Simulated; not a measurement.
# Na_Zn-H in ZnO (P6_3mc), charge 0, part 2 of 2

Wanted: the geometry of Na_Zn-H at charge 0 in ZnO (P6_3mc), and the states that it brings. We take a cell of 96 host atoms with 1 Na put on a site of the host and 1 H added.

Plane-wave PAW DFT, PBE; relaxation and single points of a defect supercell.

So far: Starting point; Relaxation, PBE.

## (2) Relaxation, PBE (continued)

Level of this step: plane-wave PAW DFT, PBE; relaxation of all atoms of a defect supercell.

Relaxation path:

```tsv
step	energy less that of the first step (eV)	largest force component (eV/Å)
1	0.0000	2.2304
2	-1.8321	1.5497
3	-3.0328	0.4235
4	-3.1323	0.8482
5	-3.1748	0.0802
6	-3.1778	0.0085
7	-3.1778	0.0085
```

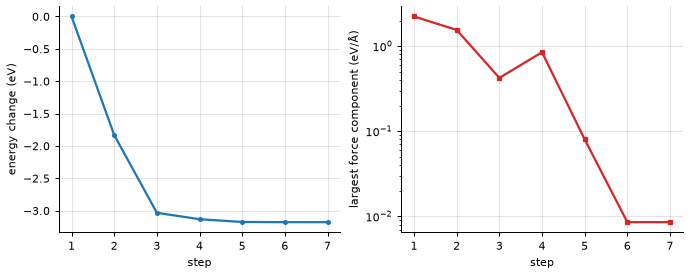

Energy and largest force along the relaxation.

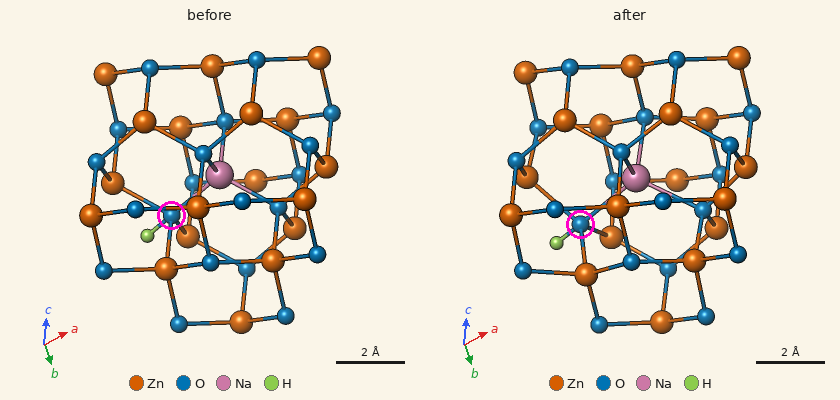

Before and after: the atoms that start within 5 Å of the centre. O12, which moves most, is ringed if it is among them.

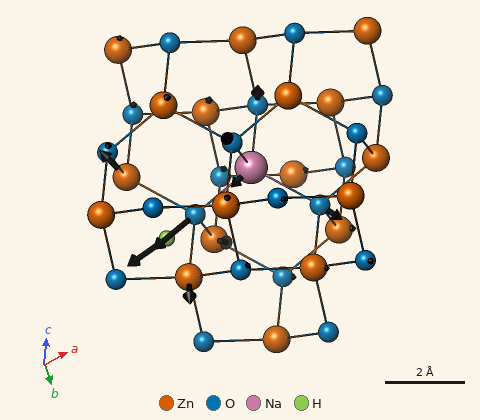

Displacements in the relaxation from the typed sites near the centre, exaggerated, the mean shift taken out; the longest in the cell stands for 0.46 Å.

The atoms that moved most (Å, from the sites as typed, ahead of the random displacement, the mean shift of all atoms taken out):

```tsv
atom	dx	dy	dz	length
O12	-0.377	-0.219	-0.143	0.459
H97	-0.359	-0.213	-0.087	0.427
Zn5	0.057	-0.208	0.116	0.245
Zn30	-0.151	0.151	0.113	0.242
Zn3	0.030	0.018	-0.235	0.238
O58	0.130	-0.091	-0.062	0.170
O83	-0.014	0.157	-0.062	0.170
O67	-0.016	-0.009	0.165	0.166
```

The largest force component ends at 0.0085 eV/Å, within the tolerance of 0.01 eV/Å. The energy fell by 3.18 eV, counted from the randomly displaced start.

Neighbours of the ideal centre at the end:

```tsv
atom	distance (Å)
Na52	0.146
O58	2.166
O67	2.168
O83	2.171
O12	2.459
Zn61	3.239
Zn86	3.242
Zn53	3.261
Zn78	3.264
Zn49	3.281
Zn74	3.285
O55	3.286
Zn15	3.297
Zn6	3.307
Zn77	3.313
```

Neighbours of the added atoms: H97: O12 0.98, O10 2.22, Zn5 2.22 Å.

## (3) Single point

This run also reports how far each state near the gap is spread, and the spin density at the nuclei.

q0_M2.point/input.yaml reads:

```yaml
crystal:
  checkpoint: "../q0_M2.relax_smeared.run"
  host: checkpoint
basis:
  ecutwfc: 420
  xc_grid: 2
hamiltonian:
  xc: pbe
kpoints:
  mp_grid: { grid: [1, 1, 1] }
magnetization:
  spin_polarized: true
  initial_magnetization: 2
  spin_locking: { lock_magnetization: hard }
scf:
  occupations: { method: fermi_dirac, width: 0.01 }
  max_iter: 60
output:
  forces: true
  eigenvalues: true
  charged_corrections:
    epsilon: [5.21, 5.21, 5.27]
    static_epsilon: [10.55, 10.55, 11.59]
    defect_position: [0.5, 0.333333, 0.499225]
  eigenstates: { localisation: true }
  populations: true
  efg: {}
  band_densities: [{ bands: [v1, v1] }, { bands: [c1, c1] }]
  write_density: true
  write_potential: true
  volumetric_format: npy
  elf: true
checkpoint:
  read: "../q0_M2.relax_smeared.run"
  write: "../q0_M2.point.run"
  compress: false
  write_wavefunctions: false
  write_every: 100000
```

On the command line:

```sh
dft run input.yaml --threads 4 --pin off --max-ram 7536MiB --backend cpu --events-out ev --progress --plain --runs-dir out
```

Numbers of over 12 decimals in the logs are rounded to 6 here.

The log of the run:

```text
[...]
crystal.checkpoint: the structure is that of <dir>, a `relax` run, at its step 7: its result, under pbe at a charge of 0 e; 97 atoms read, 0 with a starting moment; crystal.structure_sha256 for this input is
[...]
Crystal: 97 atoms, lattice volume = 1183.109 Å³
Basis set: ecut = 420 eV, 23045 PW (Γ), exchange–correlation on 160×160×144 points (8 copies of the dense FFT grid, shifted against one another)
Bands: 529, of which v1, the nominal top of the filled ones, is band 431 counted from 1 (430 counted from 0)
Symmetry: 1 space group operations
[...]
k-points: 1
[...]
Starting moments: Σ|m| = 2 μB on 97 of 97 sites; this step starts from the density that it was given
[...]
SCF iter   1: F=—  HF=-184750.475887 eV  |F-HF|=—  |Δ(HF+E_count)|=         —  Δρ=6.69e-7 (↑6.46e-7 ↓6.69e-7)  dr2=9.44e-8  dr2_m=1.92e-10  M=2.000 μB ∫|m|=2.005 μB  β_m=0.30  ethr=3.46e-11  ⟨swp⟩=3.0  Hψ=2628  notcnv=0
[...]
SCF iter   2: F=-184750.475887 eV  HF=-184750.475887 eV  |F-HF|=5.73e-8  |Δ(HF+E_count)|=   1.02e-9  Δρ=5.42e-7 (↑5.28e-7 ↓5.42e-7)  dr2=7.99e-8  dr2_m=1.25e-10  M=2.000 μB ∫|m|=2.005 μB  ethr=1.09e-11  ⟨swp⟩=8.0  Hψ=6276  notcnv=0
SCF 1 converged in 2 iterations: F = -184750.475887 eV  dr2 = 7.99e-8
[...]
SCF converged after 2 iterations
Magnetization: 2.0000 μB (432.0000 up, 430.0000 down)
Absolute magnetization: 2.0057 μB (∫|ρ↑−ρ↓|, with the PAW one-centre terms)
[...]
Per-site moments (μB) at R_I (Å): [(0.0064097, 0.817236), (0.00702953, 0.820287), (0.00583028, 0.801876), [... 94 left out ...]
Free energy (F): -184750.475887 eV
[...]
Internal energy: -184750.462496 eV  (E = F + TS)
E sigma→0 (E₀):  -184750.469191 eV
Entropy (-TS):   -0.013392 eV (-0.138 meV/atom)
Fermi energy:    7.067555 (↑ 8.724428, ↓ 6.685210) eV
[...]
--- Forces (eV/Å), atoms counted from 1 ---
  atom   1  Zn     0.00217269     0.00096249     0.00062049
  atom   2  Zn    -0.00020766     0.00074678    -0.00026754
  [... 9 atoms left out ...]
  atom  12  O     -0.00078511     0.00017097    -0.00122597
  [... 36 atoms left out ...]
  atom  49  Zn    -0.00498930    -0.00094076    -0.00102122
  [... 2 atoms left out ...]
  atom  52  Na    -0.00089173    -0.00068067     0.00158773
  atom  53  Zn     0.00072550    -0.00158616    -0.00111984
  [... 4 atoms left out ...]
  atom  58  O     -0.00068684    -0.00031184     0.00150854
  [... 2 atoms left out ...]
  atom  61  Zn    -0.00241659    -0.00090868     0.00084761
  [... 5 atoms left out ...]
  atom  67  O      0.00109670     0.00145736     0.00201897
  [... 10 atoms left out ...]
  atom  78  Zn    -0.00174399     0.00110529    -0.00112869
  [... 4 atoms left out ...]
  atom  83  O     -0.00016174     0.00032481     0.00260082
  [... 2 atoms left out ...]
  atom  86  Zn    -0.00175800    -0.00149587     0.00121574
  [... 11 atoms left out ...]
  max |Σ_I F_I| component: 7.31e-5 eV/Å
--- PAW observables at the nuclei: V_zz in 10²¹ V/m², potentials from the cell's mean, atoms counted from 1 ---
  [... 22 lines on atoms farther from the defect left out ...]
  atom  12  O  V_zz =    +8.982787   η = 0.0191   by run symmetry: allowed
            electrostatic potential = -622.381414 V   contact ρ = 2157.203952 e/Å³   contact ρ_s (e/Å³): all electrons +0.303230, valence +0.299606
  [... 72 lines on atoms farther from the defect left out ...]
  atom  49  Zn V_zz =    -2.104394   η = 0.4388   by run symmetry: allowed
[...]
atom  52  Na V_zz =    +0.831558   η = 0.2694   by run symmetry: allowed
[...]
atom  53  Zn V_zz =    -2.773785   η = 0.0383   by run symmetry: allowed
[...]
atom  58  O  V_zz =    -5.897527   η = 0.0757   by run symmetry: allowed
[...]
atom  61  Zn V_zz =    -2.445110   η = 0.2324   by run symmetry: allowed
[...]
atom  67  O  V_zz =    -6.565854   η = 0.0029   by run symmetry: allowed
[...]
atom  78  Zn V_zz =    -2.772072   η = 0.0402   by run symmetry: allowed
[...]
atom  83  O  V_zz =    -5.901922   η = 0.0762   by run symmetry: allowed
[...]
atom  86  Zn V_zz =    -2.448695   η = 0.2321   by run symmetry: allowed
[...]
--- Band table (eV) ---
[...]
--- Löwdin populations: 97 sites ---
  site symbol       q [e]    m [muB]
     0     Zn     10.5872     0.0186
     1     Zn     10.5840     0.0186
  [... 9 atoms left out ...]
    11      O      6.9883     0.0066
  [... 36 atoms left out ...]
    48     Zn     10.5770     0.0178
  [... 2 atoms left out ...]
    51     Na      8.3327     0.0249
    52     Zn     10.5772     0.0177
  [... 4 atoms left out ...]
    57      O      7.2459     0.0392
  [... 2 atoms left out ...]
    60     Zn     10.5789     0.0183
  [... 5 atoms left out ...]
    66      O      7.2453     0.0333
  [... 10 atoms left out ...]
    77     Zn     10.5773     0.0177
  [... 4 atoms left out ...]
    82      O      7.2459     0.0392
  [... 2 atoms left out ...]
    85     Zn     10.5789     0.0183
  [... 11 atoms left out ...]
  spilling = 0.009436 (of n_electrons = 862.000000)
--- Band densities, each state counted as filled ---
  window                                       electrons  max residual (eV)  cut levels
  bands: [v1, v1]                    1.000000 + 1.000000             1.5e-8           0
  bands: [c1, c1]                    1.000000 + 1.000000             6.3e-6           0
```

Elapsed: 50 s, on 4 threads of Arm Neoverse V1, shared host; peak memory 3.1 GiB; 3.2 min of CPU time.

From eigenstates.tsv, first k-point; energies on the run's zero. The participation number counts the atoms that a state is spread over, of 97; bands count from 0.

```tsv
spin	band	energy (eV)	occupation	participation	largest share on	share
down	425	6.316	1.00	70.9	O67	0.03
down	426	6.328	1.00	43.0	O67	0.05
down	427	6.397	1.00	34.5	O58	0.10
down	428	6.613	1.00	69.5	O58	0.03
down	429	6.681	0.61	79.4	O68	0.02
down	430	6.690	0.39	73.9	O58	0.03
down	431	7.488	0.00	95.3	Zn5	0.01
down	432	10.040	0.00	77.6	Zn3	0.03
down	433	10.107	0.00	76.9	Zn4	0.02
down	434	10.353	0.00	60.7	Zn5	0.03
down	435	10.407	0.00	67.6	Zn15	0.03
up	426	6.299	1.00	42.8	O67	0.05
up	427	6.353	1.00	37.8	O58	0.09
up	428	6.596	1.00	70.2	O58	0.03
up	429	6.648	1.00	76.2	O58	0.03
up	430	6.650	1.00	79.7	O68	0.02
up	431	7.445	1.00	95.2	Zn5	0.01
up	432	10.004	0.00	77.7	Zn3	0.03
up	433	10.072	0.00	77.0	Zn4	0.02
up	434	10.309	0.00	60.8	Zn5	0.03
up	435	10.364	0.00	67.7	Zn15	0.03
up	436	10.400	0.00	65.7	Zn54	0.03
```

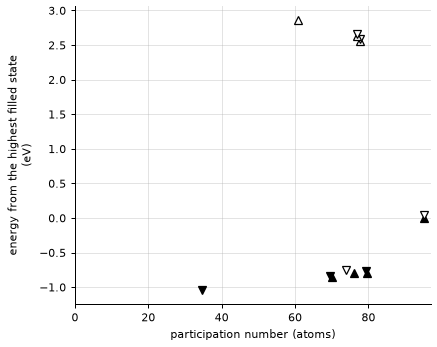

States next to the filling edge at the first k-point: energy against spread. Filled marks are occupied, open marks empty; triangles up and down are the spins.

Valence electrons by atom (Löwdin), nearest atoms first, with the excess over far atoms of the same element, which can also hold differences between inequivalent host sites (the log counts sites from 0):

```tsv
atom	distance from the centre (Å)	electrons	excess
Na52	0.15	8.333	-
O58	2.17	7.246	0.002
O67	2.17	7.245	0.002
O83	2.17	7.246	0.002
O12	2.46	6.988	-0.255
Zn61	3.24	10.579	-0.007
Zn86	3.24	10.579	-0.007
Zn53	3.26	10.577	-0.009
```

The atoms' spheres hold 1.24 of the 2 μB, none over 0.04 μB.

Isotropic hyperfine couplings from the contact spin densities (Fermi contact term with core polarisation, no dipolar part), the largest:

```tsv
atom	isotope	distance from the centre (Å)	contact spin density (e/Å³)	A (MHz)
O20	17O	3.87	0.468	-21.0
O45	17O	3.87	0.468	-21.0
O55	17O	3.29	0.449	-20.2
O19	17O	6.02	0.448	-20.1
O43	17O	6.01	0.446	-20.0
O91	17O	6.02	0.446	-20.0
O7	17O	6.54	0.444	-20.0
O21	17O	3.85	0.444	-19.9
O92	17O	3.86	0.444	-19.9
O11	17O	3.85	0.442	-19.9
```

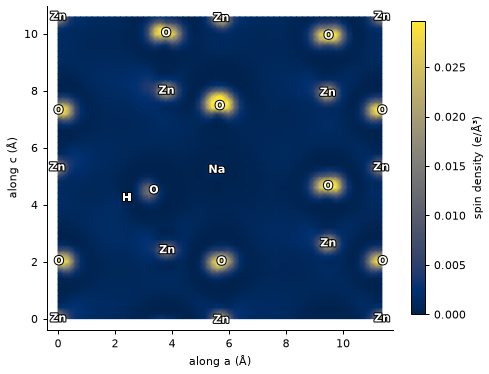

Spin density in the ac plane at fractional y = 0.333, through the centre, with atoms of Zn and O and Na and H within 0.45 Å of it.

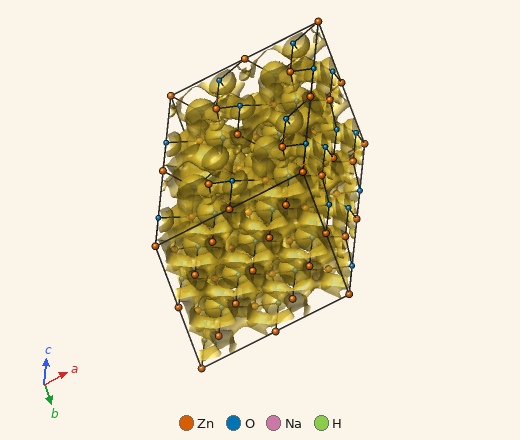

Surface of spin density = 0.0012 e/Å³, which holds about 70 % of the integral of its size. H lies hidden behind other atoms in this view.

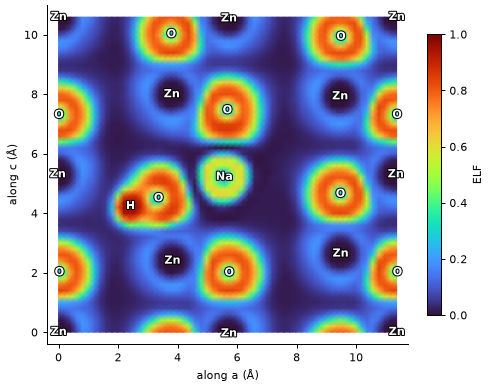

ELF in the ac plane at fractional y = 0.333, through the centre, with atoms of Zn and O and Na and H within 0.45 Å of it. It is the smooth field of the valence electrons, not physical close to the nuclei.

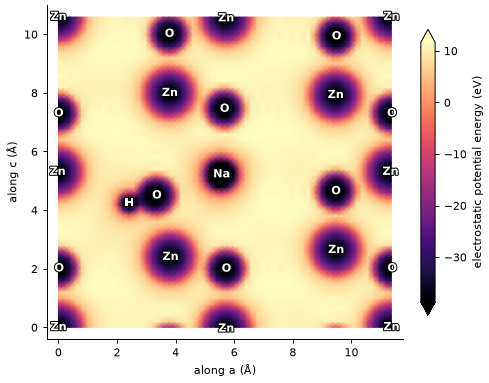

Electrostatic potential energy in the ac plane at fractional y = 0.333, through the centre, with atoms of Zn and O and Na and H within 0.45 Å of it. With pseudopotentials it is smooth inside the atoms' cores, unlike the true potential.

From the caveats of place-levels on the PBE run of this state at the zone centre alone, each cut to its opening words:

- charge 0 (2 μB): its only k-point is the zone centre, where a defect's energies can be off by tenths of an eV or more
- charge 0 (2 μB): its displacements don't fall off away from the defect: farther atoms stand 0.011 Å off the host's places
- charge 0 (2 μB): its moments are held at its close (magnetization.spin_locking), by a field of 0.380 eV a Bohr magneton, and its energy and levels are of the state that this [...]
- charge 0 (2 μB): flagged: stability check not made

## (4) What came out

```
charge                                                                 : 0
total moment                                                           : 2.00 μB, locked in the input
energy over the lowest state of this charge, uncorrected               : 0.76 eV
energy gained in the first finished relaxation of this state as set up : 3.18 eV, from the start as set up
largest displacement from the places given at the start                : 0.46 Å
atoms nearest to the centre                                            : Na 0.15, O 2.17, O 2.17, O 2.17, O 2.46, Zn 3.24, Zn 3.24, Zn 3.26, Zn 3.26, Zn 3.28, Zn 3.28, O 3.29, Zn 3.30 Å
states at the filling edge                                             : filled in part
```

In words: At charge 0 the cell relaxes by 3.18 eV from its start (a figure that depends in part on that start) in its first finished relaxation; after the last one (PBE) atoms stand up to 0.46 Å from the places given at the start. place-levels (PBE) holds charge 0 at 0 μB (lowest) and 2 μB (0.76 eV over the lowest). Another run of this charge, with another spin or start, lies 0.76 eV lower under PBE at the zone centre alone, so this is not the ground state. The energy fell by 3.178 eV from the randomly displaced start; against the sites as typed, O12 ends farthest off, by 0.46 Å, once the mean shift is taken out. Under PBE at the zone centre alone, some levels at the filling edge are filled in part, under a smearing of 0.01 eV. Under PBE the spin or a carrier reads as spread out; as far as it is, those hyperfine couplings shrink as the cell grows and aren't those of a centre alone. Limits: sampling at the zone centre alone can move energies of charged and open-shell states by tenths of an eV or more in cells of this size; PBE makes the gap too small and tends to spread out bound carriers.

[Logs are printed without paths, hosts, clocks, repeated set-up lines and the standing remarks that a program may print on its own settings, such as how far it seeks lower states.]

[Hosts, paths, dates, database ids (printed as entryN), source tags and the programs' standing remarks are cut or masked in the printed files.]

[A defect's name tells the site on which it was built; relaxed atoms can leave that site.]

[For some hosts the program warned that the k-mesh of the response run may be too coarse for force constants and the static dielectric constant; such warnings are not shown here.]
